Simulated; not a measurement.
**Molecular dynamics, with input and output: C$_{2}$H$_{5}$FSi (part 1 of 3)**

C$_{2}$H$_{5}$FSi, computed with RKS PBE-d3bjatm/6-31G*.

The geometry comes from this level: PBE0-D4/def2-TZVP. Figures and captions count atoms from 1; the log counts them from 0 in places.

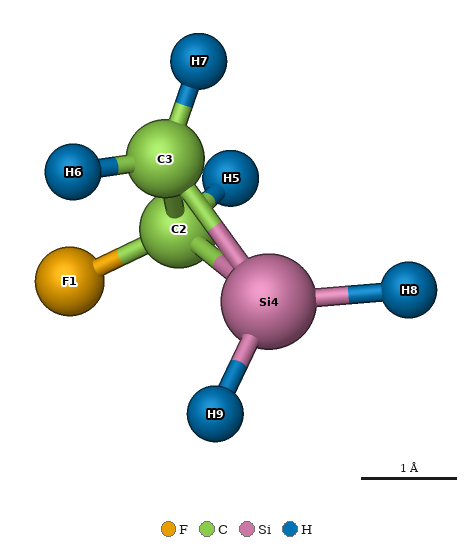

Figure 1. The structure as given in the input (ball-and-stick view, seen at a tilt; atoms are numbered from 1 in the order of the input).

**The input**
```yaml
crystal:
  periodic: [false, false, false]
  atoms:
    - {symbol: F, position_ang: [-1.489593, 0.960019, 0.999296]}
    - {symbol: C, position_ang: [-0.766728, 0.511095, -0.076843]}
    - {symbol: C, position_ang: [0.747097, 0.596010, 0.052327]}
    - {symbol: Si, position_ang: [0.095843, -1.140534, -0.093284]}
    - {symbol: H, position_ang: [-1.178406, 0.901374, -1.005045]}
    - {symbol: H, position_ang: [1.083522, 0.850051, 1.054733]}
    - {symbol: H, position_ang: [1.292483, 1.120432, -0.725192]}
    - {symbol: H, position_ang: [0.195817, -1.892361, -1.362099]}
    - {symbol: H, position_ang: [0.108466, -1.952387, 1.139006]}
basis:
  gaussian: {orbitals: "6-31G*"}
hamiltonian: {xc: {name: PBE}, dispersion: d3bjatm}
md: {timestep: 0.5 fs, n_steps: 50, ensemble: nvt_langevin, temperature: 300, initial_velocities: maxwell_boltzmann, friction: 0.01, seed: 205}
```

Machine: 2 threads of Arm Neoverse V1, 23 GiB of memory available, shared host.

Launched with:
```bash
dft run in.yaml --threads 2 --pin off --events-out ev --progress --plain --max-ram 4352MiB
```

**Log**
```
Functional definition: PBE
  name "PBE"
  cite "Perdew, Burke & Ernzerhof, Phys. Rev. Lett. 77, 3865 (1996) doi:10.1103/PhysRevLett.77.3865"
  parent pbe
  parameter kappa = 0.804
  parameter beta = 0.06672455060314922
  exchange = pbe_x(kappa = kappa, mu = beta*pi^2/3)
  correlation = pbe_c(beta = beta)
884 factors; their error is unknown
mean field evaluation 1: about -12731.1041 eV, gradient 5.3e1 eV
mean field evaluation 2: about -12713.5424 eV, gradient 8.9e1 eV
mean field evaluation 4: about -12738.0176 eV, gradient 6.5e0 eV
mean field evaluation 8: about -12738.1074 eV, gradient 1.3e-1 eV
mean field evaluation 16: about -12738.0261 eV, gradient 2.2e-4 eV
mean field -12738.02611130 eV, -468.1138254461 hartree, gradient 4.1e-5 eV, S^2 0.000000; 0 other end points of the search recorded, 0 dependent functions left out
the calculation of the forces begins
reference -12738.02613950 eV, -468.1138264825 hartree; 20, 20 occupied and 54, 54 virtual orbitals, 884 factors
md step     0: t =     0.00 fs  T =   266.7 K  F+E_penalty+E_count = -12738.18620525 eV  E_kin = 0.310224 eV  (26 SCF iters)
these checks for a lower state are left out or cut short: starts, cluster_reference, orbital_swaps, neighbouring_geometries, increment
884 factors; their error is unknown
mean field -12738.03479693 eV, -468.1141446371 hartree, gradient 8.7e-6 eV, S^2 0.000000; 0 other end points of the search recorded, 0 dependent functions left out
the calculation of the forces begins
reference -12738.03482514 eV, -468.1141456738 hartree; 20, 20 occupied and 54, 54 virtual orbitals, 884 factors
md step     1: t =     0.50 fs  T =   274.1 K  F+E_penalty+E_count = -12738.19463802 eV  E_kin = 0.318896 eV  (29 SCF iters)
[... from here on the SCF iterations and repeated set-up lines of each step are left out, up to the last step ...]
md step     2: t =     1.00 fs  T =   271.0 K  F+E_penalty+E_count = -12738.18863002 eV  E_kin = 0.315299 eV  (30 SCF iters)
md step     3: t =     1.50 fs  T =   263.5 K  F+E_penalty+E_count = -12738.16945517 eV  E_kin = 0.306508 eV  (30 SCF iters)
md step     4: t =     2.00 fs  T =   229.6 K  F+E_penalty+E_count = -12738.14234555 eV  E_kin = 0.267059 eV  (31 SCF iters)
md step     5: t =     2.50 fs  T =   191.0 K  F+E_penalty+E_count = -12738.11320807 eV  E_kin = 0.222249 eV  (30 SCF iters)
md step     6: t =     3.00 fs  T =   169.8 K  F+E_penalty+E_count = -12738.08809917 eV  E_kin = 0.197531 eV  (31 SCF iters)
md step     7: t =     3.50 fs  T =   152.2 K  F+E_penalty+E_count = -12738.07043744 eV  E_kin = 0.177014 eV  (31 SCF iters)
md step     8: t =     4.00 fs  T =   152.5 K  F+E_penalty+E_count = -12738.06281029 eV  E_kin = 0.177404 eV  (30 SCF iters)
md step     9: t =     4.50 fs  T =   158.9 K  F+E_penalty+E_count = -12738.06537413 eV  E_kin = 0.184875 eV  (29 SCF iters)
md step    10: t =     5.00 fs  T =   173.1 K  F+E_penalty+E_count = -12738.07475502 eV  E_kin = 0.201425 eV  (30 SCF iters)
md step    11: t =     5.50 fs  T =   195.3 K  F+E_penalty+E_count = -12738.08560824 eV  E_kin = 0.227203 eV  (30 SCF iters)
md step    12: t =     6.00 fs  T =   201.3 K  F+E_penalty+E_count = -12738.09088350 eV  E_kin = 0.234179 eV  (29 SCF iters)
md step    13: t =     6.50 fs  T =   205.4 K  F+E_penalty+E_count = -12738.08363016 eV  E_kin = 0.238926 eV  (30 SCF iters)
md step    14: t =     7.00 fs  T =   186.1 K  F+E_penalty+E_count = -12738.06296611 eV  E_kin = 0.216441 eV  (29 SCF iters)
md step    15: t =     7.50 fs  T =   160.8 K  F+E_penalty+E_count = -12738.03533820 eV  E_kin = 0.187115 eV  (30 SCF iters)
md step    16: t =     8.00 fs  T =   125.6 K  F+E_penalty+E_count = -12738.01191526 eV  E_kin = 0.146137 eV  (30 SCF iters)
md step    17: t =     8.50 fs  T =   129.0 K  F+E_penalty+E_count = -12738.00388793 eV  E_kin = 0.150076 eV  (46 SCF iters)
md step    18: t =     9.00 fs  T =   155.7 K  F+E_penalty+E_count = -12738.01449703 eV  E_kin = 0.181121 eV  (30 SCF iters)
md step    19: t =     9.50 fs  T =   199.3 K  F+E_penalty+E_count = -12738.03906599 eV  E_kin = 0.231862 eV  (30 SCF iters)
md step    20: t =    10.00 fs  T =   208.4 K  F+E_penalty+E_count = -12738.06823621 eV  E_kin = 0.242452 eV  (30 SCF iters)
md step    21: t =    10.50 fs  T =   214.7 K  F+E_penalty+E_count = -12738.09226105 eV  E_kin = 0.249749 eV  (30 SCF iters)
md step    22: t =    11.00 fs  T =   237.7 K  F+E_penalty+E_count = -12738.10636064 eV  E_kin = 0.276541 eV  (31 SCF iters)
md step    23: t =    11.50 fs  T =   250.0 K  F+E_penalty+E_count = -12738.10721900 eV  E_kin = 0.290885 eV  (30 SCF iters)
md step    24: t =    12.00 fs  T =   232.7 K  F+E_penalty+E_count = -12738.09551423 eV  E_kin = 0.270722 eV  (30 SCF iters)
md step    25: t =    12.50 fs  T =   223.7 K  F+E_penalty+E_count = -12738.07396328 eV  E_kin = 0.260293 eV  (30 SCF iters)
md step    26: t =    13.00 fs  T =   200.4 K  F+E_penalty+E_count = -12738.04635345 eV  E_kin = 0.233118 eV  (30 SCF iters)
md step    27: t =    13.50 fs  T =   173.6 K  F+E_penalty+E_count = -12738.02128286 eV  E_kin = 0.201979 eV  (31 SCF iters)
md step    28: t =    14.00 fs  T =   164.1 K  F+E_penalty+E_count = -12738.00548436 eV  E_kin = 0.190952 eV  (31 SCF iters)
md step    29: t =    14.50 fs  T =   156.2 K  F+E_penalty+E_count = -12737.99980667 eV  E_kin = 0.181717 eV  (30 SCF iters)
md step    30: t =    15.00 fs  T =   150.4 K  F+E_penalty+E_count = -12738.00489066 eV  E_kin = 0.174946 eV  (31 SCF iters)
md step    31: t =    15.50 fs  T =   165.2 K  F+E_penalty+E_count = -12738.01919783 eV  E_kin = 0.192154 eV  (31 SCF iters)
md step    32: t =    16.00 fs  T =   176.8 K  F+E_penalty+E_count = -12738.03844081 eV  E_kin = 0.205685 eV  (31 SCF iters)
md step    33: t =    16.50 fs  T =   191.5 K  F+E_penalty+E_count = -12738.05719211 eV  E_kin = 0.222776 eV  (31 SCF iters)
md step    34: t =    17.00 fs  T =   201.8 K  F+E_penalty+E_count = -12738.06766130 eV  E_kin = 0.234755 eV  (31 SCF iters)
md step    35: t =    17.50 fs  T =   198.6 K  F+E_penalty+E_count = -12738.06480288 eV  E_kin = 0.231029 eV  (31 SCF iters)
md step    36: t =    18.00 fs  T =   188.5 K  F+E_penalty+E_count = -12738.04716048 eV  E_kin = 0.219327 eV  (31 SCF iters)
md step    37: t =    18.50 fs  T =   157.0 K  F+E_penalty+E_count = -12738.01795848 eV  E_kin = 0.182613 eV  (31 SCF iters)
md step    38: t =    19.00 fs  T =   143.8 K  F+E_penalty+E_count = -12737.98896294 eV  E_kin = 0.167319 eV  (31 SCF iters)
md step    39: t =    19.50 fs  T =   128.1 K  F+E_penalty+E_count = -12737.97393657 eV  E_kin = 0.149066 eV  (31 SCF iters)
md step    40: t =    20.00 fs  T =   129.0 K  F+E_penalty+E_count = -12737.98055668 eV  E_kin = 0.150043 eV  (30 SCF iters)
md step    41: t =    20.50 fs  T =   154.0 K  F+E_penalty+E_count = -12738.00953122 eV  E_kin = 0.179155 eV  (31 SCF iters)
md step    42: t =    21.00 fs  T =   186.9 K  F+E_penalty+E_count = -12738.05371701 eV  E_kin = 0.217444 eV  (30 SCF iters)
md step    43: t =    21.50 fs  T =   223.1 K  F+E_penalty+E_count = -12738.09762711 eV  E_kin = 0.259535 eV  (31 SCF iters)
md step    44: t =    22.00 fs  T =   263.8 K  F+E_penalty+E_count = -12738.12730249 eV  E_kin = 0.306930 eV  (31 SCF iters)
md step    45: t =    22.50 fs  T =   271.9 K  F+E_penalty+E_count = -12738.13427686 eV  E_kin = 0.316338 eV  (31 SCF iters)
md step    46: t =    23.00 fs  T =   244.3 K  F+E_penalty+E_count = -12738.11949055 eV  E_kin = 0.284232 eV  (31 SCF iters)
md step    47: t =    23.50 fs  T =   205.9 K  F+E_penalty+E_count = -12738.09038608 eV  E_kin = 0.239585 eV  (31 SCF iters)
md step    48: t =    24.00 fs  T =   161.9 K  F+E_penalty+E_count = -12738.05751951 eV  E_kin = 0.188378 eV  (47 SCF iters)
md step    49: t =    24.50 fs  T =   152.9 K  F+E_penalty+E_count = -12738.02767650 eV  E_kin = 0.177901 eV  (31 SCF iters)
these checks for a lower state are left out or cut short: starts, cluster_reference, orbital_swaps, neighbouring_geometries, increment
884 factors; their error is unknown
mean field evaluation 416: about -12737.8474 eV, gradient 2.9e-3 eV
mean field -12737.84741943 eV, -468.1072586409 hartree, gradient 8.1e-6 eV, S^2 0.000000; 0 other end points of the search recorded, 0 dependent functions left out
the calculation of the forces begins
reference -12737.84744747 eV, -468.1072596716 hartree; 20, 20 occupied and 54, 54 virtual orbitals, 884 factors
884 factors; their error is unknown
mean field -12737.84741943 eV, -468.1072586409 hartree, gradient 8.1e-6 eV, S^2 0.000000; 1 other end points of the search recorded, 0 dependent functions left out
the calculation of the forces begins
reference -12737.84744747 eV, -468.1072596716 hartree; 20, 20 occupied and 54, 54 virtual orbitals, 884 factors
md step    50: t =    25.00 fs  T =   125.2 K  F+E_penalty+E_count = -12738.00627695 eV  E_kin = 0.145624 eV  (47 SCF iters)
```

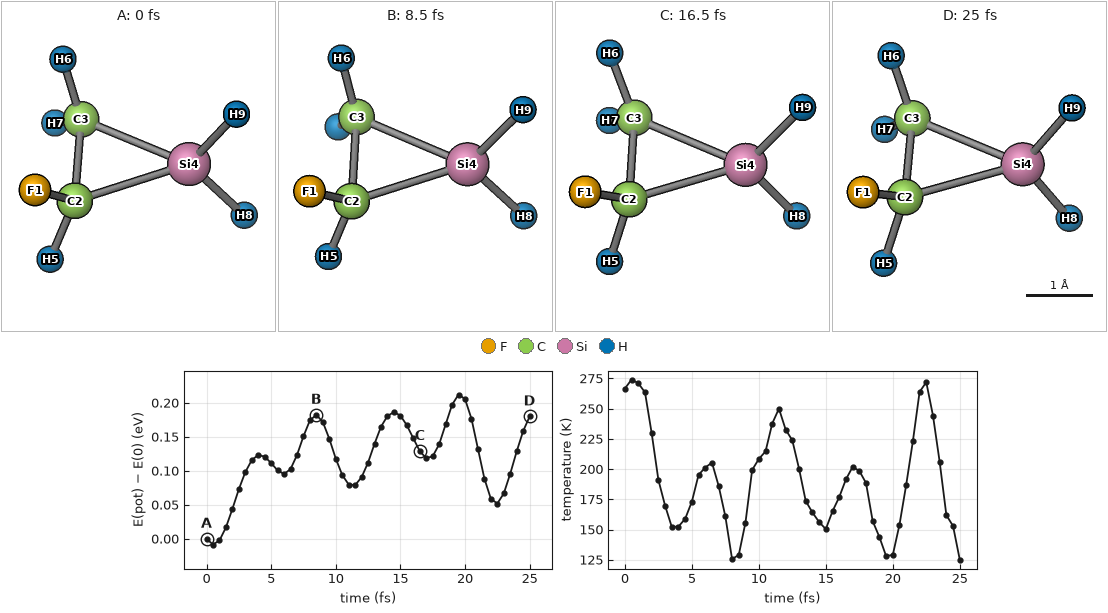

Figure 2. Frames of the molecular dynamics (ball-and-stick, seen at a tilt) above the curves, on which the letters mark them. The trajectory kept here has 51 frames over 25 fs. The temperature starts at 267 K, ranges from 125 to 274 K and averages 182 K over the second half. The potential energy ends 0.180 eV above its first value. After an unweighted best fit of the last frame on the first, the root-mean-square displacement is 0.08 Å.

```
Total energy: -12738.00630500 eV, -468.1130975779 hartree
Atom 0 at    -1.469530     1.034030     1.074732 Å, force     0.072555     0.064779     0.435773 eV/Å
Atom 1 at    -0.762094     0.519147     0.022400 Å, force    -1.686297     0.203017    -2.358361 eV/Å
Atom 2 at     0.736702     0.609941    -0.028680 Å, force     0.650437     0.943869    -0.619944 eV/Å
Atom 3 at     0.094830    -1.176005    -0.050120 Å, force     0.017650     0.321251    -0.661086 eV/Å
Atom 4 at    -1.315258     0.805567    -0.998545 Å, force     1.120799    -0.501435     1.864403 eV/Å
Atom 5 at     1.214334     0.971036     0.905631 Å, force    -0.101493    -0.218843    -0.321164 eV/Å
Atom 6 at     1.129775     1.119884    -0.958677 Å, force    -0.100668    -0.476219     0.924640 eV/Å
Atom 7 at     0.118125    -1.846621    -1.408828 Å, force    -0.024536    -0.027553     0.446440 eV/Å
Atom 8 at     0.374862    -1.936667     1.173463 Å, force     0.051554    -0.308866     0.289298 eV/Å
Dipole moment:     0.171585    -0.068039    -0.169471 e Å
```

**Trajectory as extended XYZ (Å, eV, eV/Å), 49 of the 51 frames kept, from step=0 to step=50**
```
9
Properties=species:S:1:pos:R:3:forces:R:3 step=0 time_fs=0.0 energy=-12738.18620 temperature=266.7
F    -1.4896    0.9600    0.9993   -0.3554   0.1320   0.4762
C    -0.7667    0.5111   -0.0768    0.0071   0.1949  -0.0117
C     0.7471    0.5960    0.0523    0.0563   0.1741  -0.0522
Si    0.0958   -1.1405   -0.0933    0.0027  -0.6035  -0.0532
H    -1.1784    0.9014   -1.0050   -0.1286   0.1240  -0.3974
H     1.0835    0.8501    1.0547    0.1316   0.0993   0.3279
H     1.2925    1.1204   -0.7252    0.2368   0.1680  -0.2794
H     0.1958   -1.8924   -1.3621    0.0417  -0.1525  -0.2476
H     0.1085   -1.9524    1.1390    0.0077  -0.1363   0.2375
9
Properties=species:S:1:pos:R:3:forces:R:3 step=1 time_fs=0.5 energy=-12738.19464 temperature=274.1
F    -1.4897    0.9624    1.0000   -0.3500   0.1244   0.5039
C    -0.7692    0.5101   -0.0748   -0.0879   0.3649  -0.4130
C     0.7488    0.5979    0.0508    0.0799   0.2118  -0.2556
Si    0.0964   -1.1420   -0.0932    0.0045  -0.6507   0.0526
H    -1.1878    0.9105   -1.0125    0.0622  -0.0757  -0.0132
H     1.0824    0.8465    1.0576    0.1588   0.1324   0.2255
H     1.2925    1.1146   -0.7460    0.1001   0.0531   0.0198
H     0.1952   -1.8963   -1.3628    0.0368  -0.1279  -0.2234
H     0.1217   -1.9651    1.1425   -0.0046  -0.0323   0.1033
9
Properties=species:S:1:pos:R:3:forces:R:3 step=2 time_fs=1.0 energy=-12738.18863 temperature=271.0
F    -1.4897    0.9649    1.0008   -0.3398   0.1154   0.5228
C    -0.7712    0.5091   -0.0727   -0.1843   0.5375  -0.7947
C     0.7507    0.5998    0.0493    0.1015   0.2385  -0.4177
Si    0.0970   -1.1434   -0.0930    0.0142  -0.7238   0.1600
H    -1.1966    0.9198   -1.0208    0.2429  -0.2702   0.3547
H     1.0815    0.8434    1.0612    0.1783   0.1568   0.1010
H     1.2932    1.1080   -0.7663   -0.0229  -0.0419   0.3025
H     0.1944   -1.9013   -1.3639    0.0307  -0.0936  -0.1840
H     0.1354   -1.9781    1.1474   -0.0207   0.0814  -0.0445
9
Properties=species:S:1:pos:R:3:forces:R:3 step=3 time_fs=1.5 energy=-12738.16945 temperature=263.5
F    -1.4897    0.9676    1.0017   -0.3263   0.1059   0.5365
C    -0.7731    0.5081   -0.0703   -0.2616   0.6989  -1.1358
C     0.7529    0.6014    0.0474    0.1015   0.2416  -0.5199
Si    0.0975   -1.1446   -0.0928    0.0269  -0.7942   0.2546
H    -1.2044    0.9287   -1.0289    0.4007  -0.4481   0.6812
H     1.0812    0.8402    1.0648    0.1914   0.1744  -0.0354
H     1.2938    1.1005   -0.7852   -0.1179  -0.1043   0.5411
H     0.1928   -1.9061   -1.3651    0.0245  -0.0597  -0.1434
H     0.1497   -1.9901    1.1521   -0.0393   0.1857  -0.1790
9
Properties=species:S:1:pos:R:3:forces:R:3 step=4 time_fs=2.0 energy=-12738.14235 temperature=229.6
F    -1.4897    0.9703    1.0026   -0.3105   0.0961   0.5401
C    -0.7750    0.5071   -0.0682   -0.3042   0.8254  -1.3966
C     0.7552    0.6031    0.0452    0.0833   0.2238  -0.5553
Si    0.0979   -1.1458   -0.0926    0.0430  -0.8551   0.3368
H    -1.2110    0.9359   -1.0360    0.5202  -0.5894   0.9364
H     1.0816    0.8371    1.0689    0.1936   0.1845  -0.1970
H     1.2938    1.0922   -0.8030   -0.1839  -0.1377   0.7384
H     0.1911   -1.9103   -1.3665    0.0183  -0.0279  -0.1041
H     0.1639   -2.0014    1.1563   -0.0598   0.2802  -0.2988
9
Properties=species:S:1:pos:R:3:forces:R:3 step=5 time_fs=2.5 energy=-12738.11321 temperature=191.0
F    -1.4898    0.9730    1.0036   -0.2905   0.0828   0.5324
C    -0.7766    0.5063   -0.0665   -0.3182   0.9158  -1.5630
C     0.7574    0.6050    0.0434    0.0426   0.1784  -0.5961
Si    0.0983   -1.1469   -0.0923    0.0624  -0.9082   0.4153
H    -1.2158    0.9411   -1.0408    0.5980  -0.6880   1.1061
H     1.0815    0.8340    1.0723    0.2050   0.2008  -0.3196
H     1.2936    1.0836   -0.8189   -0.2300  -0.1507   0.9015
H     0.1901   -1.9143   -1.3676    0.0122   0.0016  -0.0692
H     0.1775   -2.0121    1.1604   -0.0814   0.3675  -0.4074
```

Run time: the run behind this (9 atoms in its input) took 60 s of wall time on 2 threads of Arm Neoverse V1. The machine was shared with other jobs. The program was a development build.
